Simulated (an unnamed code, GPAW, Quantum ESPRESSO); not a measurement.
# GaP: valence-band photoemission, part 2 of 9

Wanted: projected DOS of GaP, weighted into photoemission and X-ray emission spectra, at several levels of theory.

unnamed code, Quantum ESPRESSO 7.5 and GPAW 26.7.0; DFT, PBEsol, plane-wave PAW, default files, scalar-relativistic (the session's first sound run).

So far, gap on the path (eV): step 2 (the base run) 1.47.

## (3) With spin–orbit coupling

This step: DFT, PBEsol, plane-wave PAW, default files, with spin-orbit coupling (unnamed code).

Spin–orbit coupling splits and shifts levels of heavy atoms, so the bands are solved again with spinors.

File input.yaml:

```yaml
crystal:
  lattice:
    - [0.0, 2.72525, 2.72525]
    - [2.72525, 0.0, 2.72525]
    - [2.72525, 2.72525, 0.0]
  atoms:
    - { symbol: Ga, position: [0.0, 0.0, 0.0] }
    - { symbol: P, position: [0.75, 0.75, 0.75] }
kpoints:
  mp_grid: { grid: [10, 10, 10] }
  band_path:
    path:
      - [[0.0, 0.0, 0.0], [-0.5, -0.5, 0.0], [-0.375, -0.375, 0.25]]
      - [[-0.375, 0.0, 0.375], [0.0, 0.0, 0.0], [0.0, 0.0, 0.5], [-0.5, -0.25, 0.25], [-0.5, -0.5, 0.0]]
    npoints: 15
scf:
  occupations: { method: fermi_dirac, width: 0.02 }
  n_extra_bands: 16
hamiltonian:
  xc: pbesol
  pseudopotentials: { kind: paw_fr }
output:
  forces: true
  stress: true
  dos:
    projected: true
    de: 0.05
    e_range: [-36, 12]
    nscf_kmesh: { grid: [16, 16, 16] }
    method: { smearing: { sigma: 0.08, scheme: gaussian } }
  fatbands: true
magnetization:
  noncollinear: true
  spin_orbit: true
```

Run with:

```sh
$ dft run input.yaml --threads 2 --pin off --max-ram 6144MiB --backend cpu --events-out ev --progress --plain --runs-dir out
```

Numbers of over 12 decimals in the logs are rounded to 6 here.

Log:

```text
[...]
non-collinear run that drives no moment, with spin-orbit: no starting moment large enough to seed its density (crystal.atoms[].spin), no starting occupations that ask for one, no magnetisation constraint and no magnetic field, so the semilocal B_xc is pinned to zero
Crystal: 2 atoms, lattice volume = 40.481 Å³
Basis set: ecut = 420 eV, 749 PW (Γ), exchange–correlation on 54×54×54 points (8 copies of the dense FFT grid, shifted against one another)
Bands: 34, of which v1, the nominal top of the filled ones, is band 18 counted from 1 (17 counted from 0)
Symmetry: 24 space group operations + 24 with time reversal
[...]
k-points: 47 of 1000 (time reversal used)
Projection manifold: j_resolved (fully-relativistic pseudo-atomic orbitals)
[...]
SCF iter   1: F=—  HF=-4484.298672 eV  |F-HF|=—  |Δ(HF+E_count)|=         —  Δρ=4.09e-2  dr2=6.02e-1  dr2_m=0.00e0 (ungated)  ethr=3.10e-3  |M|=0.00e0 ∫|m|=0.00e0 μB  |m|>n=0.0e0 m-floor=0.0e0 τ_xc=0.0e0  β_m=0.30  ⟨swp⟩=9.0  Hψ=11166  notcnv=0  defer=69
[...]
SCF iter   7: F=-4484.136078 eV  HF=-4484.136078 eV  |F-HF|=9.40e-9  |Δ(HF+E_count)|=   5.94e-7  Δρ=6.13e-6  dr2=1.57e-8  dr2_m=0.00e0 (ungated)  ethr=5.56e-10  |M|=0.00e0 ∫|m|=0.00e0 μB  |m|>n=0.0e0 m-floor=0.0e0 τ_xc=0.0e0  ⟨swp⟩=11.7  Hψ=9513  notcnv=0
SCF 1 converged in 7 iterations: F = -4484.136078 eV  dr2 = 1.57e-8
[...]
NSCF: frozen V_eff on 92 k-points
[...]
SCF converged after 7 iterations
Magnetization: |M| = 0.0000 μB,  M = (+0.0000, +0.0000, +0.0000) μB
Absolute magnetization: 0.0000 μB (∫|m|)
  site 0: m = (+0.0000, +0.0000, +0.0000) μB, |m| = 0.0000 μB  (R = 0.97 Å)
  site 1: m = (+0.0000, +0.0000, +0.0000) μB, |m| = 0.0000 μB  (R = 0.97 Å)
Free energy (F): -4484.136078 eV
[...]
Internal energy: -4484.136078 eV  (E = F + TS)
E sigma→0 (E₀):  -4484.136078 eV
Fermi energy:    7.736356 eV
[...]
--- Stress (GPa, compression-positive) ---
       -0.568632      -0.000000       0.000000
        0.000000      -0.568632       0.000000
       -0.000000       0.000000      -0.568632
  P = ⅓ Tr σ = -0.5686 GPa (-5.686 kbar)
--- Band table (eV; the first three rows and the last of 47) ---
  k-point 0: bands = [... 14 lower, 7.0215, 7.0215, 7.0215, 7.0215, 8.7381, 8.7381, 10.6993, 10.6993, ... 12 higher]
  k-point 1: bands = [... 14 lower, 6.8068, 6.8068, 6.8641, 6.8672, 9.3191, 9.3191, 10.9715, 10.9715, ... 12 higher]
  k-point 2: bands = [... 14 lower, 6.4650, 6.4650, 6.5267, 6.5311, 9.2364, 9.2364, 11.4586, 11.4586, ... 12 higher]
  k-point 46: bands = [... 14 lower, 3.4332, 3.4509, 3.5551, 3.6032, 10.9603, 10.9820, 11.1682, 11.1860, ... 12 higher]
```

It took 36 s on 2 threads of Arm Neoverse V2, shared host; peak memory 0.48 GiB.

This step gave:

- free energy: -4484.1361 eV
- Fermi energy: 7.736 eV
- pressure: -0.5686 GPa
- gap on the k-mesh: 1.453 eV
- gap on the path: 1.438 eV
- least direct gap on the path: 1.717 eV

Electronic bands along the path, in eV, zero at the valence-band maximum; v1 is the highest filled band, c1 the lowest empty one:

```
    point     v4     v3     v2     v1    c1    c2    c3    c4
        Γ   0.00   0.00   0.00   0.00  1.72  1.72  3.68  3.68
        X  -2.75  -2.75  -2.73  -2.73  1.49  1.49  1.69  1.69
        U  -4.04  -4.01  -2.31  -2.31  2.04  2.04  4.68  4.69
jump to K  -4.04  -4.01  -2.31  -2.31  2.04  2.04  4.68  4.69
        Γ   0.00   0.00   0.00   0.00  1.72  1.72  3.68  3.68
        L  -1.19  -1.19  -1.12  -1.12  1.55  1.55  4.58  4.58
        W  -3.67  -3.65  -3.53  -3.48  4.57  4.57  4.78  4.81
        X  -2.75  -2.75  -2.73  -2.73  1.49  1.49  1.69  1.69
```

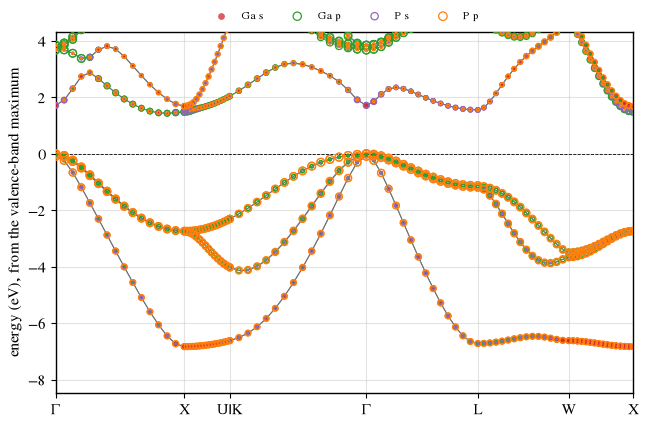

Electronic bands along the path; dots are coloured as in the legend, and their area grows with the weight.

The two runs compared:

```
                         quantity  this run  base run  difference
             gap on the path (eV)    1.4377    1.4658     -0.0281
least direct gap on the path (eV)    1.7166    1.7442     -0.0276
           gap on the k-mesh (eV)    1.4533    1.4813     -0.0281
```

On this path the gap is indirect, 1.44 eV, with the valence top at Γ and the conduction bottom between Γ and X. The least direct gap is 1.72 eV.

## (4) With LDA

This step: DFT, LDA, plane-wave PAW, default files, scalar-relativistic (unnamed code).

The run is repeated with LDA on the same cell, to see how much the levels hang on the functional.

input.yaml, the sections that differ from step 3:

```yaml
scf:
  occupations: { method: fermi_dirac, width: 0.02 }
  n_extra_bands: 8
hamiltonian:
  xc: lda
  pseudopotentials: { kind: paw }
output:
  forces: true
  stress: true
  dos:
    projected: true
    de: 0.05
    e_range: [-36, 12]
    nscf_kmesh: { grid: [16, 16, 16] }
  fatbands: true
# crystal, kpoints: as in step 3
# magnetization: removed
```

Log:

```text
[...]
Crystal: 2 atoms, lattice volume = 40.481 Å³
Basis set: ecut = 420 eV, 749 PW (Γ)
Bands: 17, of which v1, the nominal top of the filled ones, is band 9 counted from 1 (8 counted from 0)
Symmetry: 24 space group operations
[...]
k-points: 47 of 1000 (time reversal used)
[...]
SCF iter   1: F=—  HF=-4433.762591 eV  |F-HF|=—  |Δ(HF+E_count)|=         —  Δρ=6.21e-3  dr2=1.74e-2  ethr=1.77e-3  ⟨swp⟩=6.6  Hψ=5247  notcnv=0
[...]
SCF iter   6: F=-4433.756375 eV  HF=-4433.756375 eV  |F-HF|=3.74e-8  |Δ(HF+E_count)|=   1.89e-8  Δρ=1.10e-5  dr2=3.16e-8  ethr=5.56e-10  ⟨swp⟩=9.8  Hψ=4539  notcnv=0
SCF 1 converged in 6 iterations: F = -4433.756375 eV  dr2 = 3.16e-8
[...]
SCF converged after 6 iterations
Free energy (F): -4433.756375 eV
[...]
Internal energy: -4433.756375 eV  (E = F + TS)
E sigma→0 (E₀):  -4433.756375 eV
Fermi energy:    7.558140 eV
[...]
--- Stress (GPa, compression-positive) ---
       -2.744675       0.000000      -0.000000
        0.000000      -2.744675       0.000000
       -0.000000       0.000000      -2.744675
  P = ⅓ Tr σ = -2.7447 GPa (-27.447 kbar)
--- Band table (eV; the first three rows and the last of 47) ---
  k-point 0: bands = [... 5 lower, -5.6795, 6.8396, 6.8396, 6.8396, 8.4489, 10.6269, 10.6269, 10.6269, ... 4 higher]
  k-point 1: bands = [... 5 lower, -5.5495, 5.6107, 6.6820, 6.6820, 9.0598, 10.8657, 10.8657, 10.9317, ... 4 higher]
  k-point 2: bands = [... 5 lower, -5.1720, 3.7891, 6.3427, 6.3427, 8.9964, 11.3265, 11.3265, 12.2231, ... 4 higher]
  k-point 46: bands = [... 5 lower, -2.5946, 0.1733, 3.2956, 3.4271, 10.8033, 10.9752, 13.5120, 13.5320, ... 4 higher]
```

The job ended after 6.8 s (2 threads; peak memory 0.32 GiB).

Numbers from this step:

```
free energy                  : -4433.7564 eV
Fermi energy                 : 7.558 eV
pressure                     : -2.745 GPa
gap on the path              : 1.440 eV
least direct gap on the path : 1.609 eV
```

The electronic bands at the labelled points (eV, zero at the valence-band maximum; v1 is the highest filled band, c1 the lowest empty one):

```
    point      v4     v3     v2     v1    c1    c2     c3     c4
        Γ  -12.52   0.00   0.00   0.00  1.61  3.79   3.79   3.79
        X   -9.52  -6.85  -2.71  -2.71  1.50  1.68  10.43  10.43
        U   -9.56  -6.64  -3.99  -2.28  2.04  4.68   8.11   8.13
jump to K   -9.56  -6.64  -3.99  -2.28  2.04  4.68   8.11   8.13
        Γ  -12.52   0.00   0.00   0.00  1.61  3.79   3.79   3.79
        L  -10.44  -6.71  -1.13  -1.13  1.50  4.62   4.62   8.05
        W   -9.43  -6.64  -3.62  -3.47  4.59  4.76   5.96   6.00
        X   -9.52  -6.85  -2.71  -2.71  1.50  1.68  10.43  10.43
```

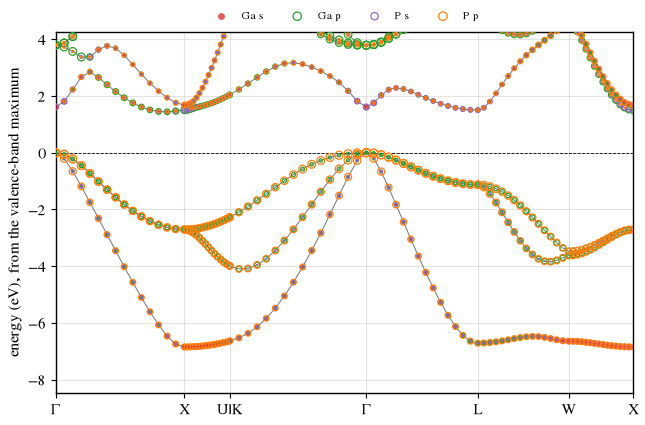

Electronic bands along the path; dots are coloured as in the legend, and their area grows with the weight.

The two runs compared:

```
                         quantity  this run  base run  difference
             gap on the path (eV)    1.4402    1.4658     -0.0256
least direct gap on the path (eV)    1.6093    1.7442      -0.135
           gap on the k-mesh (eV)    1.4530    1.4813     -0.0283
```

One result that differs is the least direct gap on the path, 1.61 eV against 1.74 eV.

At this level the gap is 1.44 eV on the path.

(Part 2 of 9 ends here.)

[Logs are printed without paths, hosts, clocks, repeated set-up lines and the standing remarks that a program may print on its own settings, such as how far it seeks lower states.]

[Hosts, paths, dates, database ids (printed as entryN), source tags and the programs' standing remarks are cut or masked in the printed files.]

[Maps of the electrostatic potential energy from the unnamed code leave out the sawtooth potential of an applied field or a dipole correction, so their vacuum need not be flat; work functions include it.]

[Peak lists hold at most the 14 tallest peaks of each spectrum; further lines can be left out.]
